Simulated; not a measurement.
MoSi2: single-point calculation

- system: MoSi2 (3 atoms in the cell)
- method: DFT PBEsol, scalar-relativistic, plane waves, PAW, no spin polarisation

The structure derives from an entry of the Crystallography Open Database. It belongs to a series of runs on one base structure; here: all Mo atoms moved 0.5 A in one direction. Figures and captions count atoms from 1; the log counts them from 0 in places.

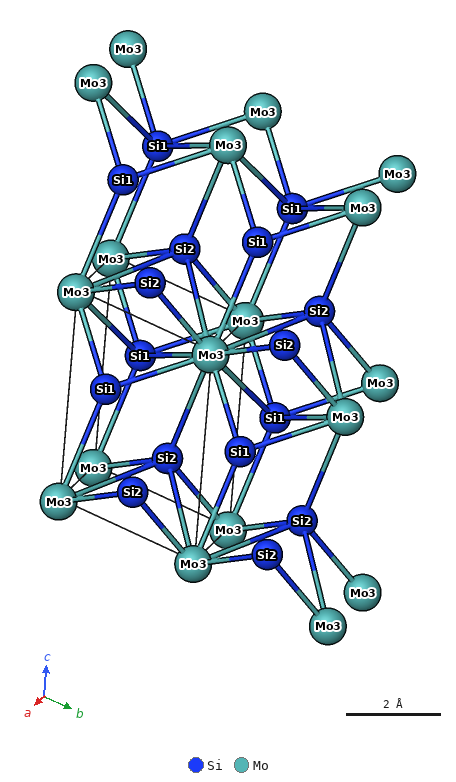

Fig. 1: The structure (ball-and-stick view of the cell of the calculation, set on other vectors, repeated 2 × 2 × 2, seen slightly off an axis; atoms are numbered from 1 in the order of the input). An atom can appear more than once, as a periodic image.

**Input file**
```yaml
crystal:
  lattice:
    - [-1.5950350845, 1.5950350845, 3.9106920072]
    - [1.5950350845, -1.5950350845, 3.9106920072]
    - [1.5950350845, 1.5950350845, -3.9106920072]
  atoms:
    - { symbol: Si, position: [0.3844469976, 0.3265878172, 0.0453138449] }
    - { symbol: Si, position: [0.7143276678, 0.6564684874, 0.0453138449] }
    - { symbol: Mo, position: [-0.0987746654, 0.0169436953, -0.0906276899] }
basis:
  ecutwfc: 420
kpoints:
  mp_grid: { grid: [14, 14, 14] }
hamiltonian:
  xc: pbesol
scf:
  occupations: { method: gaussian, width: 0.15 }
output:
  forces: true
  stress: true
  eigenvalues: true
```

Launched with:
```bash
dft run input.yaml --threads 2 --pin off --max-ram 5120MiB --backend cpu --events-out ev --progress --plain --runs-dir out
```

**The program's output**
```
basis.fft_grid_basis auto: the FFT boxes are laid along the combinations [[1, 0, 1], [0, 1, 1], [0, 0, 1]] of the cell's own vectors, 3.190, 3.190 and 4.515 Å long. The dense box has 24×24×32 points. Along the cell's own vectors, as sized, it would have 32×32×32, 1.78 times as many. basis.fft_grid_basis: typed keeps the cell's own vectors: state it where this run's energies or levels are differenced outside the engine with another run's, or held beside a run that keeps those vectors.
Engine: dft, x86_64-unknown-linux-gnu
Pseudopotentials: kind: paw
Pseudopotential: Si, paw, valence charge 4, recommended cutoff 420 eV (normal), Si.paw
Pseudopotential: Mo, paw, valence charge 14, recommended cutoff 420 eV (normal), Mo.paw
Functional definition: PBEsol
  exchange = pbesol_x
  correlation = pbesol_c
Crystal: 3 atoms, lattice volume = 39.797 Å³
Basis set: ecut = 420 eV, 769 PW (Γ), FFT grids on a1+a3, a2+a3, a3, exchange–correlation on 48×48×64 points (8 copies of the dense FFT grid, shifted against one another)
Bands: 15, of which v1, the nominal top of the filled ones, is band 11 counted from 1 (10 counted from 0)
Symmetry: 1 space group operations
Space group: P1 (ITA 1), of the structure as read, at distance tolerance 3.4e-5 Å
k-points: 1376 of 2744 (time reversal used)
Non-local potential: Si, projectors of the file, l = 0: 2, l = 1: 2, l = 2: 2
Non-local potential: Mo, projectors of the file, l = 0: 3, l = 1: 2, l = 2: 2, l = 3: 1
PAW form: soft (Blöchl's): semilocal exchange-correlation on the pseudo side does not see the compensation charge
PAW frozen core: Si, regenerated for the run's functional, and the local potential with it (the file was generated under x = pbe(κ = 0.804, μ = 0.2195149727645171), c = pbe(β = 0.06672455060314922))
PAW frozen core: Mo, regenerated for the run's functional, and the local potential with it (the file was generated under x = pbe(κ = 0.804, μ = 0.2195149727645171), c = pbe(β = 0.06672455060314922))
PAW one-centre angular grid: Si, 110 points (default); XC on 64 Gauss nodes
PAW one-centre angular grid: Mo, 590 points (default); XC on 64 Gauss nodes
Initial density: superposition of atomic densities (neutral atoms: chi_scale 0, normalization atom), corrected by the library's trained network
Initial wavefunctions: pseudopotential atomic-orbital guess
Functional: x = pbesol(κ = 0.804, μ = 0.12345679012345678), c = pbesol(β = 0.046)
SCF iter   1: F=—  HF=-6140.968279 eV  |F-HF|=—  |Δ(HF+E_count)|=         —  Δρ=5.61e-3  dr2=6.49e-3  ethr=1.77e-3  ⟨swp⟩=5.0  Hψ=116060  notcnv=0
preconditioner: auto → Kerker (q_TF=auto, 2.472 Å⁻¹)  [metal: Δε(μ)=0.016 eV  Ē_g=7.772 eV  σ=0.150 eV  W_gap=0.06  n_scr=10 (ndim 8)  ℏωp=22.0 eV  f_vac=0.000  D(μ)=0.13/eV (n_scr^D=0)]
SCF iter   2: F=—  HF=-6140.967777 eV  |F-HF|=—  |Δ(HF+E_count)|=   5.02e-4  Δρ=3.16e-3  dr2=1.92e-3  ethr=2.95e-5  ⟨swp⟩=1.3  Hψ=32116  notcnv=0
SCF iter   3: F=—  HF=-6140.967502 eV  |F-HF|=—  |Δ(HF+E_count)|=   2.76e-4  Δρ=4.81e-4  dr2=1.28e-4  ethr=8.71e-6  ⟨swp⟩=2.0  Hψ=34353  notcnv=0
SCF iter   4: F=—  HF=-6140.967476 eV  |F-HF|=—  |Δ(HF+E_count)|=   2.58e-5  Δρ=1.33e-4  dr2=4.78e-6  ethr=5.82e-7  ⟨swp⟩=2.3  Hψ=27490  notcnv=0
SCF iter   5: F=—  HF=-6140.967476 eV  |F-HF|=—  |Δ(HF+E_count)|=   1.21e-7  Δρ=2.07e-5  dr2=1.19e-7  ethr=2.17e-8  ⟨swp⟩=2.7  Hψ=35459  notcnv=0
SCF iter   6: F=-6140.967476 eV  HF=-6140.967476 eV  |F-HF|=2.54e-9  |Δ(HF+E_count)|=   2.10e-8  Δρ=3.40e-6  dr2=5.19e-9  ethr=4.55e-10  ⟨swp⟩=4.1  Hψ=66955  notcnv=0
SCF 1 converged in 6 iterations: F = -6140.967476 eV  dr2 = 5.19e-9
  greatest PAW one-centre occupation: 0.999 electrons in one spin orbital (limit 2), on the Mo atom at site 2 (counted from 0), in its partial waves of l = 0
```

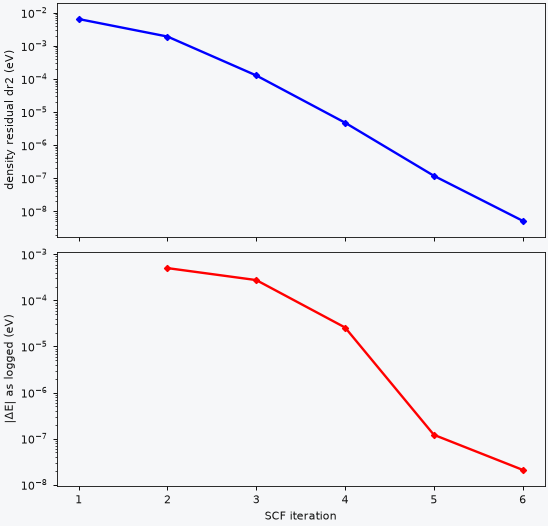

Fig. 2: Convergence of the self-consistent field: density residual dr2 and size of the energy change against the SCF iteration. The residual falls at every step.

```
SCF converged after 6 iterations
Free energy (F): -6140.967476 eV
Harris-Foulkes:  -6140.967476 eV  (|F-HF|=2.54e-9)
Internal energy: -6140.965981 eV  (E = F + TS)
E sigma→0 (E₀):  -6140.966728 eV
Entropy (-TS):   -0.001495 eV (-0.498 meV/atom)
Fermi energy:    15.957316 eV
--- Per-component energies (eV) ---
  E_band       = -44.328818
  E_kinetic    = 537.126628
  E_local      = -1179.086686  (includes V_loc(G=0)·N_el)
  E_nonlocal   = 197.737176
  E_hartree    = 440.984721
  E_xc         = -298.442535
  E_vxc        = -330.859169  (∫ρ·V_xc dr)
  E_paw        = -4142.516913  (= ΣΔE_a)
  E_vpaw       = -151.216742  (= ΣTr[D̂ρ^β])
  E_aug_tail   = 0.000047  (compensation charges beyond the density's cutoff)
  E_ewald      = -1697.040838
  E_core_change = 0.272421  (= ΣΔE_core)
  E_smearing   = -0.001495  (= −TS)
  E_closure    = 0.000000  (closes the sum)
  Σ components = -6140.967476   (vs F -6140.967476, Δ=0.00e0)
--- Forces (eV/Å), atoms counted from 1 ---
  atom   1  Si     0.57167180    -2.16009111    -1.11333303
  atom   2  Si     0.75945820    -2.97544886     2.03099981
  atom   3  Mo    -1.33112431     5.13555547    -0.91766916
  max |Σ_I F_I| component: 1.55e-5 eV/Å
--- Stress (GPa, compression-positive) ---
       26.205451      -5.072227       0.682916
       -5.072228      11.404934      -2.915857
        0.682916      -2.915857      14.040815
  P = ⅓ Tr σ = 17.2171 GPa (172.171 kbar)
--- Band table (eV; the first three rows and the last of 1376) ---
  k-point 0: bands = ["-44.3829", "-18.6822", "-18.6082", "-18.4494", "2.5841", "9.6107", "12.4389", "12.4596", "12.9669", "14.2086", "15.9922", "17.2894", "19.1712", "19.9238", "20.8179"]
  k-point 1: bands = ["-44.3809", "-18.6795", "-18.6218", "-18.4614", "2.7430", "9.7421", "11.9060", "12.5247", "12.9087", "14.3605", "15.6855", "17.5601", "19.0136", "19.7299", "20.2781"]
  k-point 2: bands = ["-44.3754", "-18.6732", "-18.6584", "-18.4944", "3.2084", "10.0805", "11.1946", "12.1601", "12.7475", "14.7373", "14.8746", "17.7867", "19.1980", "19.3536", "19.9907"]
  k-point 1375: bands = ["-44.3821", "-18.7096", "-18.6099", "-18.4516", "4.4500", "6.0736", "11.7991", "13.5306", "14.6714", "15.1921", "15.4381", "16.9975", "17.1469", "20.3569", "21.2407"]
```

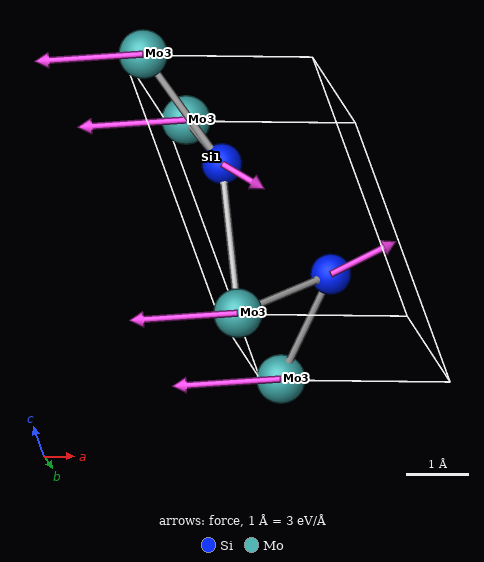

Fig. 3: Forces on the atoms as pink arrows (ball-and-stick view of the cell of the calculation, set on other vectors, seen at an oblique angle; atoms are numbered from 1 in the order of the input). The largest act on Mo3 (5.38 eV/Å); Si2 (3.68 eV/Å); Si1 (2.50 eV/Å). The geometry is not a stationary point of this energy.

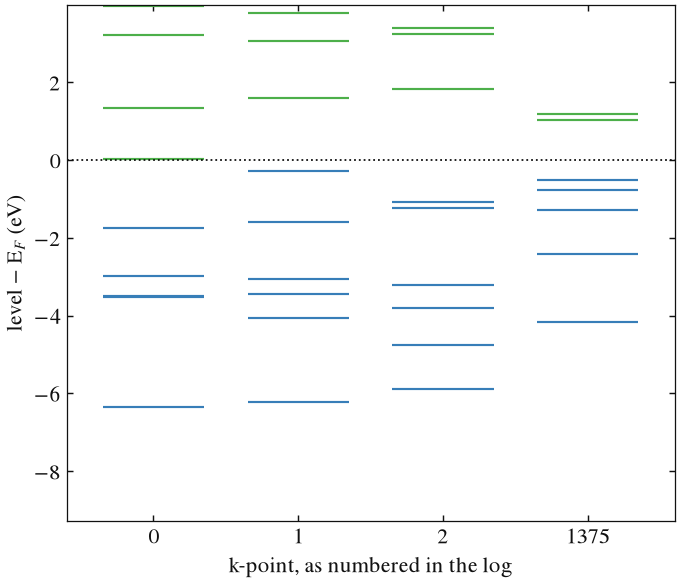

Fig. 4: Kohn–Sham levels near the Fermi level (dotted) at the few k-points that the log prints; levels within 0.02 eV of each other stand side by side. The system is metallic on the full mesh.

**Key numbers**

| quantity | value |
| --- | --- |
| outcome | converged |
| space group (tolerance 0.01 Å) | P1 (1) |
| electrons treated | 22 |
| free energy | −6140.9675 eV |
| Fermi energy | 15.957 eV |
| gap on the k-point mesh | none (metallic) |
| pressure | 17.22 GPa |
| largest force (length of the vector) | 5.384 eV/Å |
| hardware | 2 threads of Intel Xeon (Sapphire Rapids), 192 GiB of memory available, shared host |
| wall time | 24 s (CPU time 46 s) |
| peak memory | 1.2 GiB |
